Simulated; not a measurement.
# CH8BNO3: a spread of methods and bases, part 2 of 2

Gaussian basis; the settings change from run to run. The steps go on from the part before.

## (8) wB97X/STO-3G

Set apart from the defaults: atoms shaken by 0.15 Å, high accuracy.

The input, in.yaml:

```yaml
crystal:
  periodic: [false, false, false]
  atoms:
    - {symbol: C, position_ang: [0.053816, -1.651473, 0.991728]}
    - {symbol: N, position_ang: [0.853367, -0.691527, 0.010183]}
    - {symbol: B, position_ang: [0.049259, 0.972260, -0.329073]}
    - {symbol: O, position_ang: [-0.524907, 1.358297, 0.726777]}
    - {symbol: O, position_ang: [0.840258, 1.279821, -1.135707]}
    - {symbol: O, position_ang: [-1.029517, 0.211479, -1.003982]}
    - {symbol: H, position_ang: [0.414875, -2.560780, 1.230543]}
    - {symbol: H, position_ang: [-0.983274, -1.900513, 0.306743]}
    - {symbol: H, position_ang: [-0.609463, -1.232257, 1.782525]}
    - {symbol: H, position_ang: [1.520054, -0.058821, 0.769870]}
    - {symbol: H, position_ang: [1.385892, -0.949671, -0.646565]}
    - {symbol: H, position_ang: [-1.252828, 1.665329, 0.745235]}
    - {symbol: H, position_ang: [0.809532, 2.630795, -0.803424]}
    - {symbol: H, position_ang: [-1.218804, 0.495431, -2.014683]}
basis:
  gaussian: {orbitals: STO-3G}
hamiltonian: {xc: {name: wB97X}}
accuracy: high
```

Launch:

```console
> dft run in.yaml --threads 4 --pin off --events-out ev --progress --plain --max-ram 11315MiB
```

Output:

```text
Functional definition: wB97X
  name "wB97X"
  cite "Chai & Head-Gordon, J. Chem. Phys. 128, 084106 (2008) doi:10.1063/1.2834918"
  cite "Becke, J. Chem. Phys. 107, 8554 (1997) doi:10.1063/1.475007"
  parameter omega = 0.3/bohr
  parameter cx = 0.157706
  parameter cx1 = 0.726479
  parameter cx2 = 1.04760
  parameter cx3 = -5.70635
  parameter cx4 = 13.2794
  parameter css1 = -4.33879
  parameter css2 = 18.2308
  parameter css3 = -31.7430
  parameter css4 = 17.2901
  parameter cos1 = 2.37031
  parameter cos2 = -11.3995
  parameter cos3 = 6.58405
  parameter cos4 = -3.78132
  # The coefficients of nought are those of the uniform gas.
  exchange = spin_sum(e_x_unif_sr(omega)*poly(b97_u_x, 1 - cx, cx1, cx2, cx3, cx4)) + cx*exact_x_sr(omega)
      + exact_x_lr(omega)
  correlation = spin_sum(e_c_pw_same_spin*poly(b97_u_same, 1, css1, css2, css3, css4))
      + integral(e_c_pw_opposite_spin*poly(b97_u_opposite, 1, cos1, cos2, cos3, cos4))
880 factors; integrals over basis functions are off by at most 2.5e-9 eV
288 factors; integrals over basis functions are off by at most 8.0e-10 eV
mean field evaluation 1: about -9333.2932 eV, gradient 3.5e1 eV
mean field evaluation 2: about -9336.3362 eV, gradient 2.3e1 eV
mean field evaluation 4: about -9337.8926 eV, gradient 9.4e-1 eV
mean field evaluation 8: about -9337.8316 eV, gradient 3.4e-2 eV
mean field evaluation 16: about -9337.8317 eV, gradient 2.4e-5 eV
mean field -9337.83166515 eV, -343.1589842848 hartree, gradient 8.8e-8 eV, S^2 0.000000; 0 other end points of the search recorded, 0 dependent functions left out
reference -9337.83166280 eV, -343.1589841982 hartree; 25, 25 occupied and 13, 13 virtual orbitals, 880 factors
Total energy: -9337.83166280 eV, -343.1589841982 hartree
```

Run time: 4.8 s. Hardware: 4 threads of Arm Neoverse V2, shared host.

## (9) RPBE/def2-SVPD

Options: density fitting with def2-universal-jkfit, relativity set to scalar.

The input, in.yaml:

```yaml
crystal:
  periodic: [false, false, false]
  atoms:
    - {symbol: C, position_ang: [-0.052258, -1.535021, 0.859495]}
    - {symbol: N, position_ang: [0.745182, -0.553672, 0.120605]}
    - {symbol: B, position_ang: [-0.122408, 0.808413, -0.414806]}
    - {symbol: O, position_ang: [-0.492860, 1.471689, 0.798517]}
    - {symbol: O, position_ang: [0.856589, 1.496653, -1.205136]}
    - {symbol: O, position_ang: [-1.217981, 0.264229, -1.158961]}
    - {symbol: H, position_ang: [0.542717, -2.396673, 1.167494]}
    - {symbol: H, position_ang: [-0.872020, -1.855722, 0.219191]}
    - {symbol: H, position_ang: [-0.466747, -1.041318, 1.736968]}
    - {symbol: H, position_ang: [1.503883, -0.194736, 0.691852]}
    - {symbol: H, position_ang: [1.165011, -0.966328, -0.706443]}
    - {symbol: H, position_ang: [-1.446597, 1.549778, 0.837201]}
    - {symbol: H, position_ang: [0.992375, 2.374299, -0.846288]}
    - {symbol: H, position_ang: [-1.147789, 0.549110, -2.070789]}
basis:
  gaussian: {orbitals: def2-SVPD, fitting: {mean_field: def2-universal-jkfit}}
hamiltonian: {xc: {name: RPBE}, pseudopotentials: {relativity: scalar}}
```

The command is unchanged.

Output:

```text
Functional definition: RPBE
  name "RPBE"
  cite "Hammer, Hansen & Nørskov, Phys. Rev. B 59, 7413 (1999) doi:10.1103/PhysRevB.59.7413"
  cite "Perdew, Burke & Ernzerhof, Phys. Rev. Lett. 77, 3865 (1996) doi:10.1103/PhysRevLett.77.3865"
  parameter kappa = 0.804
  parameter beta = 0.06672455060314922
  exchange = rpbe_x(kappa = kappa, mu = beta*pi^2/3)
  correlation = pbe_c(beta = beta)
602 factors; integrals over basis functions are off by at most 2.3e-1 eV
mean field evaluation 1: about -9459.2422 eV, gradient 1.0e2 eV
mean field evaluation 2: about -9324.9308 eV, gradient 2.5e2 eV
mean field evaluation 4: about -9476.9995 eV, gradient 2.0e1 eV
mean field evaluation 8: about -9477.8357 eV, gradient 2.2e-1 eV
mean field evaluation 16: about -9477.8389 eV, gradient 8.2e-5 eV
mean field -9477.83887885 eV, -348.3041544879 hartree, gradient 8.2e-5 eV, S^2 0.000000; 0 other end points of the search recorded, 0 dependent functions left out
reference -9477.83892878 eV, -348.3041563227 hartree; 25, 25 occupied and 168, 168 virtual orbitals, 602 factors
Total energy: -9477.83892878 eV, -348.3041563227 hartree
Relativity: scalar
```

Wall time 1.6 s (4 threads of Arm Neoverse V2, shared host).

## (10) PBE-QIDH/6-31G*

Options: high accuracy.

in.yaml: that of step 9 with these lines changed.

```diff
@@ -18,3 +18,5 @@
 basis:
-  gaussian: {orbitals: def2-SVPD, fitting: {mean_field: def2-universal-jkfit}}
-hamiltonian: {xc: {name: RPBE}, pseudopotentials: {relativity: scalar}}
+  gaussian: {orbitals: "6-31G*"}
+hamiltonian: {xc: {name: PBE-QIDH}}
+accuracy: high
+output: {forces: true}
```

Same command.

Output:

```text
Functional definition: PBE-QIDH
  name "PBE-QIDH"
  cite "Brémond, Sancho-García, Pérez-Jiménez & Adamo, J. Chem. Phys. 141, 031101 (2014) doi:10.1063/1.4890314"
  cite "Perdew, Burke & Ernzerhof, Phys. Rev. Lett. 77, 3865 (1996) doi:10.1103/PhysRevLett.77.3865"
  parameter a = 3^(-1/3)
  parameter c = 1/3
  exchange = (1 - a)*pbe_x + a*exact_x
  correlation = (1 - c)*pbe_c + c*(mp2_os + mp2_ss)
2520 factors; integrals over basis functions are off by at most 3.1e-9 eV
mean field evaluation 1: about -9448.2199 eV, gradient 6.0e1 eV
mean field evaluation 2: about -9448.2736 eV, gradient 6.0e1 eV
mean field evaluation 4: about -9454.5697 eV, gradient 2.6e0 eV
mean field evaluation 8: about -9454.5912 eV, gradient 5.3e-2 eV
mean field evaluation 16: about -9454.5912 eV, gradient 1.5e-5 eV
mean field -9454.59116898 eV, -347.4498169079 hartree, gradient 7.3e-8 eV, S^2 0.000000; 0 other end points of the search recorded, 0 dependent functions left out
6 core orbitals not correlated: weight in the atoms' cores, before any rotation towards them, 1.000 or more for the frozen orbitals, at most 0.000 for the correlated occupied ones
reference -9454.59116977 eV, -347.4498169371 hartree; 19, 19 occupied and 81, 81 virtual orbitals, 2520 factors
second order -28.20150812 eV of doubles, -0.00000000 eV of singles
the calculation of the forces begins
Total energy: -9463.99167248 eV, -347.7952790397 hartree
Atom 0 at    -0.052258    -1.535021     0.859495 Å, force    -0.069940    -0.049702     0.047983 eV/Å
Atom 1 at     0.745182    -0.553672     0.120605 Å, force    -0.088281     0.105015    -0.034358 eV/Å
Atom 2 at    -0.122408     0.808413    -0.414806 Å, force    -0.123249     0.203326    -0.088621 eV/Å
Atom 3 at    -0.492860     1.471689     0.798517 Å, force     0.208379    -0.075765     0.026350 eV/Å
Atom 4 at     0.856589     1.496653    -1.205136 Å, force    -0.000544    -0.217132    -0.041233 eV/Å
Atom 5 at    -1.217981     0.264229    -1.158961 Å, force     0.009085    -0.111605     0.201583 eV/Å
Atom 6 at     0.542717    -2.396673     1.167494 Å, force    -0.036579     0.065599    -0.024614 eV/Å
Atom 7 at    -0.872020    -1.855722     0.219191 Å, force     0.096595     0.065155     0.023854 eV/Å
Atom 8 at    -0.466747    -1.041318     1.736968 Å, force     0.062499     0.000914    -0.104029 eV/Å
Atom 9 at     1.503883    -0.194736     0.691852 Å, force    -0.024897    -0.031625    -0.029107 eV/Å
Atom 10 at     1.165011    -0.966328    -0.706443 Å, force    -0.003490     0.008860     0.045208 eV/Å
Atom 11 at    -1.446597     1.549778     0.837201 Å, force    -0.058137    -0.055982    -0.111344 eV/Å
Atom 12 at     0.992375     2.374299    -0.846288 Å, force    -0.080406     0.017085     0.107934 eV/Å
Atom 13 at    -1.147789     0.549110    -2.070789 Å, force     0.108965     0.075855    -0.019605 eV/Å
Dipole moment:     0.292261    -0.503370     0.196110 e Å
```

Run time: 12 s. Hardware: 4 threads of Arm Neoverse V2, shared host; peak memory 0.57 GiB.

Largest force 0.254 eV/Å, dipole 2.95 D.

## (11) The runs in one table

```csv
level,charge,multiplicity,geometry,functions,energy (eV),time
BLYP/cc-pVTZ-DK,0,3,shaken,292,-9478.141,14 s
B2PLYP/def2-TZVPP,0,3,relaxed,298,-9469.126,2.8 min
B2PLYP/pcseg-2,0,1,relaxed,292,-9476.329,77 s
r2SCANh/STO-3G,-1,2,relaxed,38,-9334.978,3.8 s
B3LYP5/cc-pVTZ-DK,0,1,relaxed,292,-9483.945,26 s
BLYP/cc-pVTZ,0,1,relaxed,292,-9480.761,1.9 s
wB97X/STO-3G,0,1,shaken,38,-9337.832,4.8 s
RPBE/def2-SVPD,0,1,relaxed,193,-9477.839,1.6 s
PBE-QIDH/6-31G*,0,1,relaxed,106,-9463.992,12 s
```

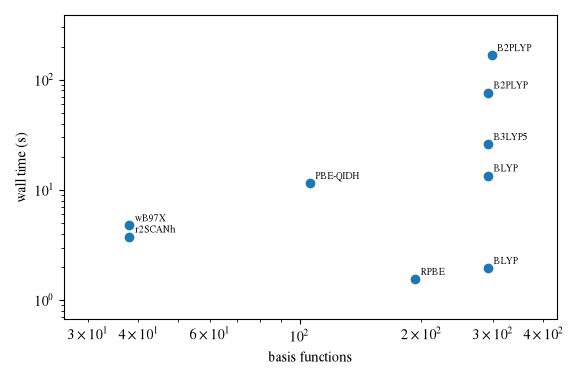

Wall time against the number of basis functions (shared host).

## (12) What came out

What follows sums up all 2 parts.

| quantity | value |
| --- | --- |
| runs | 9 |
| quickest | RPBE/def2-SVPD, 1.6 s |
| slowest | B2PLYP/def2-TZVPP, 2.8 min |
| spread of total energies, same state and geometry | 20.0 eV |
| dipole, same state and geometry | 2.95 to 3.15 D |

**Reading.** B2PLYP/def2-TZVPP took 108 times as long as RPBE/def2-SVPD. The jobs differ in tasks and options as well as level. The totals spread over 20 eV; they can't be compared across methods or bases. At the PBE0-D4/def2-TZVP geometry and in the same state, the sound runs without point charges leave forces up to 0.64 eV/Å (BLYP/cc-pVTZ). At that geometry and state the dipole changes by 7 % between the lowest and highest value.
